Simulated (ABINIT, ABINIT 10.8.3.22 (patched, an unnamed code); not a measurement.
**A GW run on SiC (Moissanite) in ABINIT, with inputs changed**

A base run on SiC (Moissanite), then changed inputs.

Method: LDA and many-body steps on it, plane waves, in ABINIT 10.8.3.22 (patched build).

## Step 1: Starting point

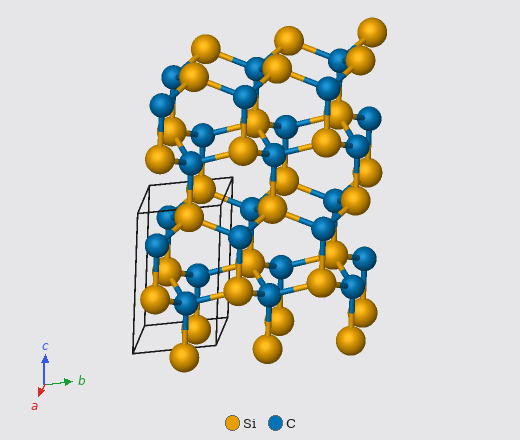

Start, viewed slightly off an axis; silicon orange, carbon blue. 2×3×2 cells are drawn. Some periodic images of atoms are drawn too.

Coordinates:

```cif
data_structure
_symmetry_space_group_name_H-M 'P 1'
_symmetry_Int_Tables_number 1
_cell_length_a 3.0760
_cell_length_b 3.0760
_cell_length_c 5.0480
_cell_angle_alpha 90.000
_cell_angle_beta 90.000
_cell_angle_gamma 120.000
_cell_volume 41.36
loop_
_atom_site_label
_atom_site_type_symbol
_atom_site_fract_x
_atom_site_fract_y
_atom_site_fract_z
_atom_site_occupancy
Si1 Si 0.33333 0.66667 0.00000 1
Si2 Si 0.66667 0.33333 0.50000 1
C3 C 0.33333 0.66667 0.38500 1
C4 C 0.66667 0.33333 0.88500 1
```

The cell and positions come from the Crystallography Open Database and are kept as given unless a step says otherwise.

## Step 2: Screening, 3×3×2 mesh, 58 bands, screening to 141.5 eV

This step: ABINIT 10.8.3.22 (patched build); RPA screening on LDA, plane waves, norm-conserving pseudopotentials.

The RPA dielectric matrix is built and inverted for each q.

The input, run.abi:

```
acell 3*1.0 Angstrom
rprim 
  3.075999999976 0.000000000005 0.000000000000
  -1.537999999993 2.663894142018 0.000000000000
  0.000000000000 0.000000000000 5.048000000000
ntypat 2
znucl 14 6
natom 4
typat 1 1 2 2
xred 
  0.333333333333 0.666666666667 0.000000000000
  0.666666666667 0.333333333333 0.500000000000
  0.333333333333 0.666666666667 0.385000000000
  0.666666666667 0.333333333333 0.885000000000
pp_dirpath "pseudos"
pseudos "Si.upf, C.upf"
ecut 37
ngkpt 3 3 2
nshiftk 1
shiftk 0 0 0
kptopt 1
chksymbreak 0
istwfk *1
occopt 1
irdwfk 1
optdriver 3
nband 58
ecuteps 5.2
inclvkb 2
awtr 1
symchi 1
indata_prefix "in"
outdata_prefix "out"
tmpdata_prefix "tmp"
```

The run is started by

```console
abinit run.abi > log
```

Output:

```text
.Version 10.8.3.22 of ABINIT. v10.8.2 released Aug 2026.

 Symmetries : space group P6_3 m c (#186); Bravais hP (primitive hexag.)
[... echo of the input left out ...]
== DATASET  1 ==================================================================
-   mpi_nproc: 1, omp_nthreads: -1 (-1 if OMP is not activated)

--- !DatasetInfo
iteration_state: {dtset: 1, }
dimensions: {natom: 4, nkpt: 6, mband: 58, nsppol: 1, nspinor: 1, nspden: 1, mpw: 3018, }
cutoff_energies: {ecut:  37.0, pawecutdg:  -1.0, }
electrons: {nelect:   1.60000000E+01, charge:   0.00000000E+00, occopt:   1.00000000E+00, tsmear:   1.00000000E-02, }

 SCREENING: Calculation of the susceptibility and dielectric matrices

 Based on a program developped by R.W. Godby, V. Olevano, G. Onida, and L. Reining.
 Incorporated in ABINIT by V. Olevano, G.-M. Rignanese, and M. Torrent.
.Using double precision arithmetic ; gwpc =  8

[... cell and pseudopotentials left out ...]
--------------------------------------------------------------------------------

 ==== K-mesh for the wavefunctions ====
 Number of points in the irreducible wedge :     6
[... list of points left out ...]
 Together with 12 symmetry operations and time-reversal symmetry
 yields    18 points in the full Brillouin Zone.

 ==== Q-mesh for the screening function ====
 Number of points in the irreducible wedge :     6
[... list of points left out ...]
 Together with 12 symmetry operations and time-reversal symmetry
 yields    18 points in the full Brillouin Zone.

 setmesh: FFT mesh size selected  =    20x   20x   36
          total number of points  =        14400

 vcoul_init : cutoff-mode = AUXILIARY_FUNCTION
 q-points for optical limit:   1
     1)      0.000010    0.000020    0.000030

- screening: taking advantage of time-reversal symmetry
- Maximum band index for partially occupied states nbvw = 8
- Remaining bands to be divided among processors   nbcw = 50
- Number of bands treated by each node ~50

 Number of electrons calculated from density =   16.0000; Expected =   16.0000
 average of density, n =  0.057319
 r_s =    1.6089
 omega_plasma =   23.0944 [eV]

 calculating chi0 at frequencies [eV] :
  1    0.000000E+00    0.000000E+00
  2    0.000000E+00    2.309436E+01

--------------------------------------------------------------------------------
  q-point number  1        q = ( 0.000000, 0.000000, 0.000000) [r.l.u.]
--------------------------------------------------------------------------------
[... chi0 elements left out ...]
 For q-point:  0.000010 0.000020 0.000030
  dielectric constant =   8.8010
  dielectric constant without local fields =   9.6346

  Average fulfillment of the sum rule on Im[epsilon] for q-point    1 :     69.26  [%]
[... wings left out ...]
  q-point number  2        q = ( 0.333333, 0.000000, 0.000000) [r.l.u.]
--------------------------------------------------------------------------------
[... chi0 elements left out ...]
  Average fulfillment of the sum rule on Im[epsilon] for q-point    2 :     76.63  [%]

 [... 4 further q-points ...]
```

It took 16 s on 1 MPI rank of Arm Neoverse N1, shared host; peak memory 0.16 GiB.

This step gave:

| Quantity | Value |
| --- | --- |
| ε∞ with local fields, on this mesh, along the program's q direction | 8.801 |
| the same without local fields | 9.635 |
| plasma frequency | 23.09 eV |
| plane waves in the screening matrix | 147 |

Local fields lower ε∞ by 9 %. On a Γ-centred mesh this coarse the value itself is usually too large, while a short band sum pulls it down.

## Step 3: Base

The self-energy is evaluated for the states that the input lists, and the levels follow from it, in one-shot runs by the linearised quasiparticle equation.

This step: G0W0 on LDA, plane waves, norm-conserving pseudopotentials.

run.abi: that of step 2 with these lines changed.

```diff
@@ -25,8 +25,19 @@
 irdwfk 1
-optdriver 3
+optdriver 4
 nband 58
+gwcalctyp 0
+ecutsigx 37
+symsigma 1
+nkptgw 3
+kptgw 
+  0.0000000000 0.0000000000 0.0000000000
+  0.3333333333 0.3333333333 0.0000000000
+  0.3333333333 0.0000000000 0.0000000000
+bdgw 
+  6 10
+  7 10
+  7 10
 ecuteps 5.2
-inclvkb 2
-awtr 1
-symchi 1
+irdscr 1
+ppmodel 1
 indata_prefix "in"
```

The run is started by

```console
abinit run.abi > log
```

Output:

```text
.Version 10.8.3.22 of ABINIT. v10.8.2 released Aug 2026.

 Symmetries : space group P6_3 m c (#186); Bravais hP (primitive hexag.)
[... echo of the input left out ...]
== DATASET  1 ==================================================================
-   mpi_nproc: 1, omp_nthreads: -1 (-1 if OMP is not activated)

--- !DatasetInfo
iteration_state: {dtset: 1, }
dimensions: {natom: 4, nkpt: 6, mband: 58, nsppol: 1, nspinor: 1, nspden: 1, mpw: 3018, }
cutoff_energies: {ecut:  37.0, pawecutdg:  -1.0, }
electrons: {nelect:   1.60000000E+01, charge:   0.00000000E+00, occopt:   1.00000000E+00, tsmear:   1.00000000E-02, }

 SIGMA: Calculation of the GW corrections

 Based on a program developped by R.W. Godby, V. Olevano, G. Onida, and L. Reining.
 Incorporated in ABINIT by V. Olevano, G.-M. Rignanese, and M. Torrent.
.Using double precision arithmetic ; gwpc =  8

[... cell and pseudopotentials left out ...]
--------------------------------------------------------------------------------

 ==== K-mesh for the wavefunctions ====
 Number of points in the irreducible wedge :     6
[... list of points left out ...]
 Together with 12 symmetry operations and time-reversal symmetry
 yields    18 points in the full Brillouin Zone.

 ==== Q-mesh for screening function ====
 Number of points in the irreducible wedge :     6
[... list of points left out ...]
 Together with 12 symmetry operations and time-reversal symmetry
 yields    18 points in the full Brillouin Zone.

 vcoul_init : cutoff-mode = AUXILIARY_FUNCTION
 q-points for optical limit:   1
     1)      0.000010    0.000020    0.000030
 setmesh: FFT mesh size selected  =    27x   27x   54
          total number of points  =        39366

 Number of electrons calculated from density =   16.0000; Expected =   16.0000
 average of density, n =  0.057319
 r_s =    1.6089
 omega_plasma =   23.0944 [eV]

 === KS Band Gaps ===
  >>>> For spin  1
   Minimum direct gap =   4.3111 [eV], located at k-point      :   0.3333  0.0000  0.0000
   Fundamental gap    =   2.2220 [eV], Top of valence bands at :   0.0000  0.0000  0.0000
                                       Bottom of conduction at :   0.3333  0.3333  0.0000
 SIGMA fundamental parameters:
 PLASMON POLE MODEL  1
 number of plane-waves for SigmaX                 2997
 number of plane-waves for SigmaC and W            147
 number of plane-waves for wavefunctions          2997
 number of bands                                    58
 number of independent spin polarizations            1
 number of spinorial components                      1
 number of k-points in IBZ                           6
 number of q-points in IBZ                           6
 number of symmetry operations                      12
 number of k-points in BZ                           18
 number of q-points in BZ                           18
 number of frequencies for dSigma/dE                 9
 frequency step for dSigma/dE [eV]                0.25
 number of omega for Sigma on real axis              0
 max omega for Sigma on real axis  [eV]           0.00
 zcut for avoiding poles [eV]                     0.10

 EPSILON^-1 parameters (SCR file):
 dimension of the eps^-1 matrix on file            147
 dimension of the eps^-1 matrix used               147
 number of plane-waves for wavefunctions          2997
 number of bands                                    58
 number of q-points in IBZ                           6
 number of frequencies                               2
 number of real frequencies                          1
 number of imag frequencies                          1

 matrix elements of self-energy operator (all in [eV])

 Perturbative Calculation

--- !SelfEnergy_ee
iteration_state: {dtset: 1, }
kpoint     : [   0.000,    0.000,    0.000, ]
spin       : 1
KS_gap     :    4.582
QP_gap     :    5.355
Delta_QP_KS:    0.772
data: !SigmaeeData |
     Band     E0 <VxcDFT>   SigX SigC(E0)      Z dSigC/dE  Sig(E)    E-E0       E
        6   7.133 -14.990 -17.767   2.770   0.797  -0.255 -14.995  -0.006   7.127
        7   7.133 -14.990 -17.767   2.770   0.797  -0.255 -14.995  -0.006   7.127
        8   7.406 -14.790 -16.951   2.291   0.800  -0.251 -14.687   0.103   7.509
        9  11.988 -12.231  -6.614  -4.531   0.808  -0.238 -11.355   0.876  12.864
       10  13.440 -12.726  -6.990  -4.715   0.799  -0.251 -11.909   0.817  14.256

--- !SelfEnergy_ee
iteration_state: {dtset: 1, }
kpoint     : [   0.333,    0.333,    0.000, ]
spin       : 1
KS_gap     :    6.273
QP_gap     :    7.288
Delta_QP_KS:    1.014
data: !SigmaeeData |
     Band     E0 <VxcDFT>   SigX SigC(E0)      Z dSigC/dE  Sig(E)    E-E0       E
        7   3.355 -12.968 -16.502   3.129   0.789  -0.268 -13.287  -0.320   3.035
[...]
--- !SelfEnergy_ee
iteration_state: {dtset: 1, }
kpoint     : [   0.333,    0.000,    0.000, ]
spin       : 1
KS_gap     :    4.311
QP_gap     :    5.236
Delta_QP_KS:    0.925
data: !SigmaeeData |
     Band     E0 <VxcDFT>   SigX SigC(E0)      Z dSigC/dE  Sig(E)    E-E0       E
[...]
8   6.203 -14.579 -17.688   2.927   0.795  -0.258 -14.724  -0.145   6.057
        9  10.514 -10.835  -5.676  -4.209   0.821  -0.217 -10.055   0.780  11.294
       10  12.172 -11.492  -6.132  -4.258   0.815  -0.227 -10.594   0.898  13.070

== END DATASET(S) ==============================================================
================================================================================

 -outvars: echo values of variables after computation  --------
           etotal      0.0000000000E+00
            nband          58
             nkpt           6
          spgroup         186
 [... the other variables as echoed above ...]

 Calculation completed.
```

Wall time 15 s (1 MPI rank); peak memory 0.16 GiB.

This step gave:

- G0W0 gap on the points computed: 2.814 eV
- starting gap on the mesh: 2.222 eV
- k of the valence top: 0, 0, 0
- k of the conduction bottom: 0.3333, 0.3333, 0
- Z at the valence top: 0.8
- Z at the conduction bottom: 0.829
- least direct G0W0 gap on the computed points: 5.237 eV

The gap on the mesh goes from 2.22 eV to 2.81 eV, a correction of +0.59 eV.

(Part 1 of 2 ends here.)

[Paths, hosts, dates, memory and timing lines, banners, echoed tables and standing remarks are left out of the program output.]

[Logs are printed without paths, hosts, clocks, repeated set-up lines and the standing remarks that a program may print on its own settings, such as how far it seeks lower states.]

[Runs of the session that timed out or met a known fault of the program may be left out.]

[Hosts, paths, dates, database ids (printed as entryN), source tags and the programs' standing remarks are cut or masked in the printed files.]

[G0W0 gaps are taken among the corrected bands and points alone; a level outside them can change the order at an edge.]

[Where the unnamed code stands beside ABINIT at settings called matched, ABINIT's density can come from a denser mesh and the files from another edition; pairs whose starting gaps differed by over 0.03 eV were left out, so agreement reads better than it is.]
